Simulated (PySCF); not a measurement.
**C2H6O (dimethyl ether): HF/def2-SVP**

Wanted: a geometry optimisation of C2H6O (dimethyl ether). Input form: a Python script.

The results are computed with PySCF 2.14.0.

1 further run of the same task is left out (set aside as unsound or not needed).

### 1 The molecule

C2H6O has 9 atoms, charge 0, and is taken as a singlet. As SMILES, `COC`. The shape is that of a PBE0-D4/def2-TZVP optimisation. The run starts from this shape.

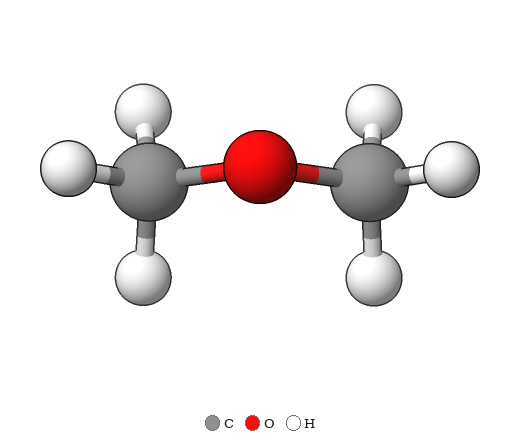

The structure, seen from a chosen angle (carbon grey, oxygen red, hydrogen white).

### 2 A structure relaxation at HF/def2-SVP

input.py

```python
from pyscf import gto
from pyscf.geomopt.geometric_solver import kernel as optimise

molecule = gto.M(
    atom='''
C     -0.413190     0.872670    -0.645330
O      0.563380    -0.127830    -0.595980
C      0.479050    -0.887610     0.575660
H     -1.427650     0.449000    -0.618190
H     -0.283130     1.417120    -1.580990
H     -0.312930     1.577090     0.193180
H     -0.493490    -1.394000     0.659910
H      1.266920    -1.640470     0.540090
H      0.621040    -0.265980     1.471640
''',
    max_memory=1860,
    spin=0,
    verbose=3,
    basis='def2-svp',
)

mf = molecule.RHF()
mf.conv_tol = 1e-10
converged, mol_eq = optimise(mf, maxsteps=60, convergence_set='GAU_TIGHT')
print('converged:', converged)
print(mol_eq.tostring())

mf.reset(mol_eq)
molecule = mol_eq
mf.kernel()
if not mf.converged:
    mf = mf.newton().run(mf.mo_coeff, mf.mo_occ)
energy = mf.e_tot
print('E = %.10f Eh' % energy)
```

On the command line:

```bash
$ OMP_NUM_THREADS=1 python input.py
```

What values should one expect? Wanted: total energy at the end; dipole moment; HOMO energy; LUMO energy; HOMO–LUMO gap.

Answer, from the run:

At HF/def2-SVP:

```
               quantity          value
total energy at the end  -153.95240 Eh
          dipole moment         1.46 D
            HOMO energy      -11.41 eV
            LUMO energy        4.88 eV
          HOMO–LUMO gap       16.28 eV
```

What this shows: At the final geometry: Bond lengths: C1–O2 1.384 Å, O2–C3 1.384 Å, C1–H4 1.096 Å, C1–H5 1.088 Å, C1–H6 1.096 Å, C3–H7 1.096 Å, C3–H8 1.088 Å, C3–H9 1.096 Å. Some angles: C1–O2–C3 115.0°, O2–C1–H4 111.8°, O2–C1–H5 108.1°, O2–C1–H6 111.8°, O2–C3–H7 111.8°, O2–C3–H8 108.1°, O2–C3–H9 111.8°, H4–C1–H5 108.5°, H4–C1–H6 108.1°, H5–C1–H6 108.5°. The optimisation took 5 steps and changed the energy by -0.018 eV. Mulliken charges run from -0.57 on O2 to +0.24 on C1; they depend strongly on the basis. The measured dipole moment is 1.30 D (NIST CCCBDB); the computed value is 0.16 D (12 %) too high.

**Sources of the measured values.**

From NIST CCCBDB, for the gas: dipole moment 1.3 D.

Time and hardware: the PySCF run behind this (9 atoms in its input) took 21 s (wall time) on one thread of Arm Neoverse N1. The host was shared, so the time is rough.
